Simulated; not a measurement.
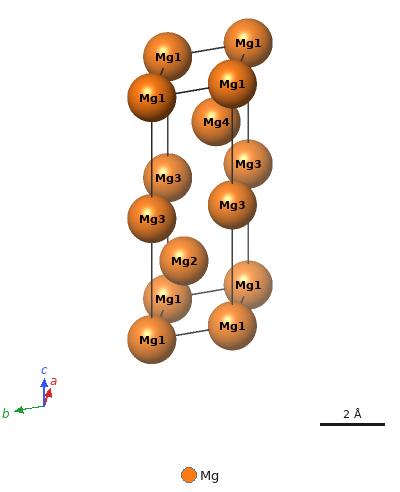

The structure as given in the input (spheres-only view of the cell of the calculation, seen at an oblique angle; atoms are numbered from 1 in the order of the input).

Geometry relaxation of Mg (part 1 of 2)

The run: geometry relaxation of Mg (P6₃/mmc, 4 atoms in the cell). Method and program: DFT PBE, scalar-relativistic, plane waves, PAW, no spin polarisation.

The structure was made by swapping elements on the sites of another compound; it need not be a known phase. It belongs to a series of runs on one base structure; here: Co -> Mg on all its sites, cell and atoms relaxed. Figures and captions count atoms from 1; the log counts them from 0 in places.

**Input**
```yaml
crystal:
  lattice:
    - [2.6877097471, 0.0, 0.0]
    - [-1.3438548736, 2.327624919, 0.0]
    - [0.0, 0.0, 8.7303466507]
  atoms:
    - { symbol: Mg, position: [0.0, 0.0, 0.0] }
    - { symbol: Mg, position: [0.3333333333, 0.6666666667, 0.25] }
    - { symbol: Mg, position: [0.0, 0.0, 0.5] }
    - { symbol: Mg, position: [0.6666666667, 0.3333333333, 0.75] }
basis:
  ecutwfc: 420
kpoints:
  mp_grid: { grid: [12, 12, 2] }
hamiltonian:
  xc: pbe
scf:
  occupations: { method: gaussian, width: 0.1 }
output:
  forces: true
  stress: true
  eigenvalues: true
relax:
  adjacent_minimum: "off"
  f_tol: 0.05
  max_steps: 60
  cell: { stress_tol: 0.5 }
```

Run on 1 thread of Intel Xeon @ 2.50GHz (Skylake/Cascade Lake), 64 GiB of memory available, shared host.

Launched with:
```bash
dft run input.yaml --threads 1 --pin off --max-ram 2560MiB --backend cpu --events-out ev --progress --plain --runs-dir out
```

**Output**
```
Engine: dft, x86_64-unknown-linux-gnu
Pseudopotentials: kind: paw
Pseudopotential: Mg, paw, valence charge 10, recommended cutoff 420 eV (normal), Mg.paw
Functional definition: PBE
  parameter kappa = 0.804
  parameter beta = 0.06672455060314922
  exchange = pbe_x(kappa = kappa, mu = beta*pi^2/3)
  correlation = pbe_c(beta = beta)
Crystal: 4 atoms, lattice volume = 54.617 Å³
Basis set: ecut = 420 eV, 1091 PW (Γ), exchange–correlation on 36×36×120 points (8 copies of the dense FFT grid, shifted against one another)
Bands: 24, of which v1, the nominal top of the filled ones, is band 20 counted from 1 (19 counted from 0)
Symmetry: 24 space group operations
Space group: P63/mmc (ITA 194), of the structure as read, at distance tolerance 3.8e-5 Å
k-points: 38 of 288
Non-local potential: Mg, projectors of the file, l = 0: 3, l = 1: 2, l = 2: 1
PAW form: soft (Blöchl's): semilocal exchange-correlation on the pseudo side does not see the compensation charge
PAW one-centre angular grid: Mg, 110 points (default); XC on 64 Gauss nodes
Initial density: superposition of atomic densities (neutral atoms: chi_scale 0, normalization atom), corrected by the library's trained network
Initial wavefunctions: pseudopotential atomic-orbital guess
Functional: x = pbe(κ = 0.804, μ = 0.2195149727645171), c = pbe(β = 0.06672455060314922)
SCF iter   1: F=—  HF=-7691.276249 eV  |F-HF|=—  |Δ(HF+E_count)|=         —  Δρ=2.39e-3  dr2=3.75e-3  ethr=1.77e-3  ⟨swp⟩=5.2  Hψ=3768  notcnv=0
preconditioner: auto → none  [metal: Δε(μ)=0.027 eV  Ē_g=7.022 eV  σ=0.100 eV  W_gap=0.15  n_scr=6 (ndim 8)  ℏωp=14.2 eV  f_vac=0.000  D(μ)=0.96/eV (n_scr^D=4)  sad-step TF]
SCF iter   2: F=—  HF=-7691.275322 eV  |F-HF|=—  |Δ(HF+E_count)|=   9.27e-4  Δρ=1.60e-3  dr2=1.76e-3  ethr=9.37e-6  ⟨swp⟩=1.9  Hψ=1595  notcnv=0
SCF iter   3: F=—  HF=-7691.275077 eV  |F-HF|=—  |Δ(HF+E_count)|=   2.45e-4  Δρ=6.83e-4  dr2=1.25e-4  ethr=4.39e-6  ⟨swp⟩=3.0  Hψ=1671  notcnv=0
SCF iter   4: F=—  HF=-7691.274977 eV  |F-HF|=—  |Δ(HF+E_count)|=   9.92e-5  Δρ=2.45e-4  dr2=1.50e-5  ethr=3.12e-7  ⟨swp⟩=2.0  Hψ=1542  notcnv=0
SCF iter   5: F=—  HF=-7691.274997 eV  |F-HF|=—  |Δ(HF+E_count)|=   1.94e-5  Δρ=1.07e-4  dr2=2.16e-6  ethr=3.74e-8  ⟨swp⟩=2.0  Hψ=1667  notcnv=0
SCF iter   6: F=—  HF=-7691.274994 eV  |F-HF|=—  |Δ(HF+E_count)|=   2.75e-6  Δρ=3.12e-5  dr2=1.69e-7  ethr=5.40e-9  ⟨swp⟩=2.0  Hψ=1675  notcnv=0
SCF iter   7: F=-7691.274994 eV  HF=-7691.274994 eV  |F-HF|=3.14e-8  |Δ(HF+E_count)|=   2.36e-7  Δρ=8.86e-6  dr2=1.31e-8  ethr=2.50e-10  ⟨swp⟩=4.6  Hψ=3087  notcnv=0
SCF 1 converged in 7 iterations: F = -7691.274994 eV  dr2 = 1.31e-8
  greatest PAW one-centre occupation: 1.000 electrons in one spin orbital (limit 2), on the Mg atom at site 3 (counted from 0), in its partial waves of l = 0
relax step   1: F+E_penalty+E_count = -7691.27499373 eV  Δ(F+E_penalty+E_count) = +0.000e0 eV  max|allowed force component| = 7.401e-17 eV/Å  Δτ_max = 0.0000 Å  P = +51.349 GPa  Ω = 54.617 Å³  (7 SCF iters, dr2 threshold 1.00e-7 eV, accepted)
Crystal: 4 atoms, lattice volume = 63.013 Å³
Basis set: ecut = 420 eV, 1255 PW (Γ), exchange–correlation on 36×36×120 points (8 copies of the dense FFT grid, shifted against one another)
Initial density: handed on by an earlier stage of this run
Initial wavefunctions: those handed on with the density
iter 1 solved again at ethr=2.29e-5 eV; its pass at ethr=3.10e-3 eV (dr2=9.14e-3 eV) is discarded
SCF iter   1: F=—  HF=-7693.318617 eV  |F-HF|=—  |Δ(HF+E_count)|=         —  Δρ=3.62e-3  dr2=9.38e-3  ethr=2.29e-5  ⟨swp⟩=1.0  Hψ=4651  notcnv=0
preconditioner: auto → none  [metal: Δε(μ)=0.062 eV  Ē_g=6.512 eV  σ=0.100 eV  W_gap=0.33  n_scr=6 (ndim 8)  ℏωp=13.2 eV  f_vac=0.000  D(μ)=1.00/eV (n_scr^D=4)]
SCF iter   2: F=—  HF=-7693.309933 eV  |F-HF|=—  |Δ(HF+E_count)|=   8.68e-3  Δρ=1.61e-3  dr2=1.87e-3  ethr=2.29e-5  ⟨swp⟩=1.0  Hψ=913  notcnv=0
SCF iter   3: F=—  HF=-7693.307267 eV  |F-HF|=—  |Δ(HF+E_count)|=   2.67e-3  Δρ=2.13e-4  dr2=1.16e-4  ethr=4.69e-6  ⟨swp⟩=2.0  Hψ=1672  notcnv=0
SCF iter   4: F=—  HF=-7693.307189 eV  |F-HF|=—  |Δ(HF+E_count)|=   7.84e-5  Δρ=4.12e-5  dr2=1.63e-6  ethr=2.91e-7  ⟨swp⟩=2.0  Hψ=1032  notcnv=0
SCF iter   5: F=-7693.307189 eV  HF=-7693.307189 eV  |F-HF|=1.22e-7  |Δ(HF+E_count)|=   3.82e-7  Δρ=1.23e-5  dr2=4.09e-8  ethr=1.00e-9  ⟨swp⟩=5.8  Hψ=3502  notcnv=0
SCF 2 converged in 5 iterations: F = -7693.307189 eV  dr2 = 4.09e-8
relax step   2: F+E_penalty+E_count = -7693.30718923 eV  Δ(F+E_penalty+E_count) = -2.032e0 eV  max|allowed force component| = 1.064e-16 eV/Å  Δτ_max = 0.0000 Å  P = +28.344 GPa  Ω = 63.013 Å³  energy of the carried Pulay correction = -4.097e-4 eV  (5 SCF iters, dr2 threshold 4.00e-7 eV, accepted)
Crystal: 4 atoms, lattice volume = 71.704 Å³
Basis set: ecut = 420 eV, 1389 PW (Γ), exchange–correlation on 36×36×120 points (8 copies of the dense FFT grid, shifted against one another)
iter 1 solved again at ethr=1.02e-5 eV; its pass at ethr=3.10e-3 eV (dr2=4.06e-3 eV) is discarded
SCF iter   1: F=—  HF=-7694.442187 eV  |F-HF|=—  |Δ(HF+E_count)|=         —  Δρ=2.16e-3  dr2=4.00e-3  ethr=1.02e-5  ⟨swp⟩=2.3  Hψ=5648  notcnv=0
preconditioner: auto → Kerker (q_TF=auto, 2.475 Å⁻¹)  [metal: Δε(μ)=0.050 eV  Ē_g=6.065 eV  σ=0.100 eV  W_gap=0.28  n_scr=12 (ndim 8)  ℏωp=12.4 eV  f_vac=0.000  D(μ)=1.03/eV (n_scr^D=4)]
SCF iter   2: F=—  HF=-7694.437703 eV  |F-HF|=—  |Δ(HF+E_count)|=   4.48e-3  Δρ=1.57e-3  dr2=2.13e-3  ethr=1.00e-5  ⟨swp⟩=1.0  Hψ=912  notcnv=0
SCF iter   3: F=—  HF=-7694.435518 eV  |F-HF|=—  |Δ(HF+E_count)|=   2.19e-3  Δρ=4.48e-4  dr2=1.58e-4  ethr=5.32e-6  ⟨swp⟩=2.5  Hψ=1486  notcnv=0
SCF iter   4: F=—  HF=-7694.435488 eV  |F-HF|=—  |Δ(HF+E_count)|=   3.00e-5  Δρ=8.65e-5  dr2=6.39e-6  ethr=3.95e-7  ⟨swp⟩=1.4  Hψ=1031  notcnv=0
SCF iter   5: F=-7694.435486 eV  HF=-7694.435486 eV  |F-HF|=3.75e-8  |Δ(HF+E_count)|=   2.22e-6  Δρ=1.26e-5  dr2=7.41e-8  ethr=1.00e-9  ⟨swp⟩=3.8  Hψ=4551  notcnv=0
SCF 3 converged in 5 iterations: F = -7694.435486 eV  dr2 = 7.41e-8
relax step   3: F+E_penalty+E_count = -7694.43548570 eV  Δ(F+E_penalty+E_count) = -1.128e0 eV  max|allowed force component| = 7.286e-17 eV/Å  Δτ_max = 0.0000 Å  P = +14.408 GPa  Ω = 71.704 Å³  energy of the carried Pulay correction = -7.767e-4 eV  (5 SCF iters, dr2 threshold 4.00e-7 eV, accepted)
Crystal: 4 atoms, lattice volume = 80.835 Å³
Basis set: ecut = 420 eV, 1569 PW (Γ), exchange–correlation on 36×36×120 points (8 copies of the dense FFT grid, shifted against one another)
iter 1 solved again at ethr=4.32e-6 eV; its pass at ethr=3.10e-3 eV (dr2=1.73e-3 eV) is discarded
SCF iter   1: F=—  HF=-7694.986149 eV  |F-HF|=—  |Δ(HF+E_count)|=         —  Δρ=1.37e-3  dr2=1.85e-3  ethr=4.32e-6  ⟨swp⟩=2.0  Hψ=5434  notcnv=0
preconditioner: auto → Kerker (q_TF=auto, 2.426 Å⁻¹)  [metal: Δε(μ)=0.058 eV  Ē_g=5.662 eV  σ=0.100 eV  W_gap=0.30  n_scr=12 (ndim 8)  ℏωp=11.7 eV  f_vac=0.000  D(μ)=1.64/eV (n_scr^D=6)]
SCF iter   2: F=—  HF=-7694.983264 eV  |F-HF|=—  |Δ(HF+E_count)|=   2.89e-3  Δρ=1.02e-3  dr2=1.05e-3  ethr=4.32e-6  ⟨swp⟩=1.0  Hψ=912  notcnv=0
SCF iter   3: F=—  HF=-7694.981991 eV  |F-HF|=—  |Δ(HF+E_count)|=   1.27e-3  Δρ=3.35e-4  dr2=1.09e-4  ethr=2.63e-6  ⟨swp⟩=1.8  Hψ=1331  notcnv=0
SCF iter   4: F=—  HF=-7694.982302 eV  |F-HF|=—  |Δ(HF+E_count)|=   3.11e-4  Δρ=7.84e-5  dr2=6.42e-6  ethr=2.73e-7  ⟨swp⟩=1.5  Hψ=1199  notcnv=0
SCF iter   5: F=-7694.982300 eV  HF=-7694.982300 eV  |F-HF|=1.86e-8  |Δ(HF+E_count)|=   2.11e-6  Δρ=8.42e-6  dr2=4.46e-8  ethr=1.00e-9  ⟨swp⟩=3.4  Hψ=4187  notcnv=0
SCF 4 converged in 5 iterations: F = -7694.982300 eV  dr2 = 4.46e-8
relax step   4: F+E_penalty+E_count = -7694.98229954 eV  Δ(F+E_penalty+E_count) = -5.468e-1 eV  max|allowed force component| = 5.248e-17 eV/Å  Δτ_max = 0.0000 Å  P = +5.446 GPa  Ω = 80.835 Å³  energy of the carried Pulay correction = -1.112e-3 eV  (5 SCF iters, dr2 threshold 4.00e-7 eV, accepted)
Crystal: 4 atoms, lattice volume = 87.600 Å³
Basis set: ecut = 420 eV, 1679 PW (Γ), exchange–correlation on 36×36×120 points (8 copies of the dense FFT grid, shifted against one another)
iter 1 solved again at ethr=1.18e-6 eV; its pass at ethr=3.10e-3 eV (dr2=4.72e-4 eV) is discarded
SCF iter   1: F=—  HF=-7695.112550 eV  |F-HF|=—  |Δ(HF+E_count)|=         —  Δρ=7.64e-4  dr2=5.46e-4  ethr=1.18e-6  ⟨swp⟩=2.0  Hψ=5398  notcnv=0
preconditioner: auto → Kerker (q_TF=auto, 2.394 Å⁻¹)  [metal: Δε(μ)=0.029 eV  Ē_g=5.399 eV  σ=0.100 eV  W_gap=0.16  n_scr=12 (ndim 8)  ℏωp=11.2 eV  f_vac=0.000  D(μ)=1.93/eV (n_scr^D=6)]
SCF iter   2: F=—  HF=-7695.111510 eV  |F-HF|=—  |Δ(HF+E_count)|=   1.04e-3  Δρ=5.42e-4  dr2=3.23e-4  ethr=1.18e-6  ⟨swp⟩=3.0  Hψ=1678  notcnv=0
SCF iter   3: F=—  HF=-7695.111724 eV  |F-HF|=—  |Δ(HF+E_count)|=   2.15e-4  Δρ=2.02e-4  dr2=5.00e-5  ethr=8.08e-7  ⟨swp⟩=1.2  Hψ=922  notcnv=0
SCF iter   4: F=—  HF=-7695.111710 eV  |F-HF|=—  |Δ(HF+E_count)|=   1.40e-5  Δρ=4.15e-5  dr2=1.86e-6  ethr=1.25e-7  ⟨swp⟩=2.0  Hψ=1075  notcnv=0
SCF iter   5: F=-7695.111710 eV  HF=-7695.111710 eV  |F-HF|=3.27e-9  |Δ(HF+E_count)|=   1.16e-7  Δρ=5.87e-6  dr2=2.44e-8  ethr=1.00e-9  ⟨swp⟩=5.7  Hψ=4085  notcnv=0
SCF 5 converged in 5 iterations: F = -7695.111710 eV  dr2 = 2.44e-8
  greatest PAW one-centre occupation: 1.000 electrons in one spin orbital (limit 2), on the Mg atom at site 2 (counted from 0), in its partial waves of l = 1
relax step   5: F+E_penalty+E_count = -7695.11171031 eV  Δ(F+E_penalty+E_count) = -1.294e-1 eV  max|allowed force component| = 5.089e-17 eV/Å  Δτ_max = 0.0000 Å  P = +0.866 GPa  Ω = 87.600 Å³  energy of the carried Pulay correction = -1.334e-3 eV  (5 SCF iters, dr2 threshold 4.00e-7 eV, accepted)
Crystal: 4 atoms, lattice volume = 89.141 Å³
Basis set: ecut = 420 eV, 1751 PW (Γ), exchange–correlation on 36×36×120 points (8 copies of the dense FFT grid, shifted against one another)
iter 1 solved again at ethr=7.06e-8 eV; its pass at ethr=3.10e-3 eV (dr2=2.82e-5 eV) is discarded
SCF iter   1: F=—  HF=-7695.115159 eV  |F-HF|=—  |Δ(HF+E_count)|=         —  Δρ=1.67e-4  dr2=2.06e-5  ethr=7.06e-8  ⟨swp⟩=3.1  Hψ=5695  notcnv=0
preconditioner: auto → Kerker (q_TF=auto, 2.387 Å⁻¹)  [metal: Δε(μ)=0.035 eV  Ē_g=5.343 eV  σ=0.100 eV  W_gap=0.19  n_scr=24 (ndim 8)  ℏωp=11.1 eV  f_vac=0.000  D(μ)=1.93/eV (n_scr^D=6)]
SCF iter   2: F=—  HF=-7695.115773 eV  |F-HF|=—  |Δ(HF+E_count)|=   6.14e-4  Δρ=1.09e-4  dr2=1.22e-5  ethr=5.14e-8  ⟨swp⟩=2.0  Hψ=1572  notcnv=0
SCF iter   3: F=—  HF=-7695.115758 eV  |F-HF|=—  |Δ(HF+E_count)|=   1.46e-5  Δρ=4.36e-5  dr2=2.33e-6  ethr=3.05e-8  ⟨swp⟩=1.9  Hψ=1402  notcnv=0
SCF iter   4: F=-7695.115757 eV  HF=-7695.115757 eV  |F-HF|=2.06e-8  |Δ(HF+E_count)|=   7.25e-7  Δρ=9.46e-6  dr2=9.83e-8  ethr=1.00e-9  ⟨swp⟩=3.4  Hψ=3629  notcnv=0
SCF 6 converged in 4 iterations: F = -7695.115757 eV  dr2 = 9.83e-8
relax step   6: F+E_penalty+E_count = -7695.11575738 eV  Δ(F+E_penalty+E_count) = -4.047e-3 eV  max|allowed force component| = 3.701e-17 eV/Å  Δτ_max = 0.0000 Å  P = -0.028 GPa  Ω = 89.141 Å³  energy of the carried Pulay correction = -1.381e-3 eV  (4 SCF iters, dr2 threshold 4.00e-7 eV, accepted)
Basis set: ecut = 420 eV, 1751 PW (Γ), exchange–correlation on 48×48×144 points (8 copies of the dense FFT grid, shifted against one another)
Initial wavefunctions: pseudopotential atomic-orbital guess (no wavefunctions were taken with the density)
iter 1 solved again at ethr=5.01e-7 eV; its pass at ethr=3.10e-3 eV (dr2=2.00e-4 eV) is discarded
SCF iter   1: F=—  HF=-7695.179525 eV  |F-HF|=—  |Δ(HF+E_count)|=         —  Δρ=1.20e-3  dr2=1.86e-4  ethr=5.01e-7  ⟨swp⟩=2.4  Hψ=6106  notcnv=0
preconditioner: auto → Kerker (q_TF=auto, 2.387 Å⁻¹)  [metal: Δε(μ)=0.035 eV  Ē_g=5.342 eV  σ=0.100 eV  W_gap=0.19  n_scr=24 (ndim 8)  ℏωp=11.1 eV  f_vac=0.000  D(μ)=1.94/eV (n_scr^D=6)]
SCF iter   2: F=—  HF=-7695.179767 eV  |F-HF|=—  |Δ(HF+E_count)|=   2.41e-4  Δρ=5.10e-4  dr2=2.83e-5  ethr=4.65e-7  ⟨swp⟩=2.0  Hψ=1520  notcnv=0
SCF iter   3: F=—  HF=-7695.179962 eV  |F-HF|=—  |Δ(HF+E_count)|=   1.95e-4  Δρ=1.18e-4  dr2=2.47e-6  ethr=7.08e-8  ⟨swp⟩=2.0  Hψ=1615  notcnv=0
SCF iter   4: F=—  HF=-7695.179974 eV  |F-HF|=—  |Δ(HF+E_count)|=   1.24e-5  Δρ=8.44e-6  dr2=2.71e-8  ethr=6.18e-9  ⟨swp⟩=3.0  Hψ=1695  notcnv=0
SCF iter   5: F=-7695.179974 eV  HF=-7695.179974 eV  |F-HF|=9.46e-10  |Δ(HF+E_count)|=   8.07e-8  Δρ=1.16e-6  dr2=8.55e-10  ethr=1.00e-11  ⟨swp⟩=4.4  Hψ=2865  notcnv=0
SCF 7 converged in 5 iterations: F = -7695.179974 eV  dr2 = 8.55e-10
relax step   7: F+E_penalty+E_count = -7695.17997406 eV  Δ(F+E_penalty+E_count) = -6.422e-2 eV  max|allowed force component| = 3.932e-17 eV/Å  Δτ_max = 0.0000 Å  P = +1.176 GPa  Ω = 89.141 Å³  stress off target by 1.32e0 GPa  SCF on the basis re-selected at this cell (its energy is not comparable with the rows above)  (5 SCF iters)
basis re-selected at this cell: Δ(F+E_penalty+E_count) = -6.422e-2 eV, ΔP = +1.204 GPa vs the last step (what re-selecting the basis moved, of the pressure what is left beyond the Pulay correction that the steps carried, after the strain that the cell walked since its last selection, with what the two solves' SCF thresholds leave and, on support functions, any second-order correction that the steps lacked; it is no measure of the basis error at this ecutwfc). The dense FFT grid was sized anew with the basis: this SCF ran on 24×24×72 points, the steps before it on 18×18×60, so part of this shift can come from that change (see relax.cell in the input reference). This SCF's stress stands 1.32e0 GPa from its target on what of the cell is left free (relax.cell.stress_tol is 5.00e-1 GPa) and its largest allowed force component is 3.93e-17 eV/Å (relax.f_tol is 5.00e-2 eV/Å): not within both, so this SCF does not close the relaxation
Crystal: 4 atoms, lattice volume = 91.203 Å³
Basis set: ecut = 420 eV, 1775 PW (Γ), exchange–correlation on 48×48×144 points (8 copies of the dense FFT grid, shifted against one another)
iter 1 solved again at ethr=8.64e-8 eV; its pass at ethr=3.10e-3 eV (dr2=3.45e-5 eV) is discarded
```

The PBE cell relaxation behind this (4 atoms in its input) needed 21 s of wall time on one thread of Intel Xeon Platinum 8259CL (Skylake/Cascade Lake). The machine was shared with other jobs. The program was a development build.
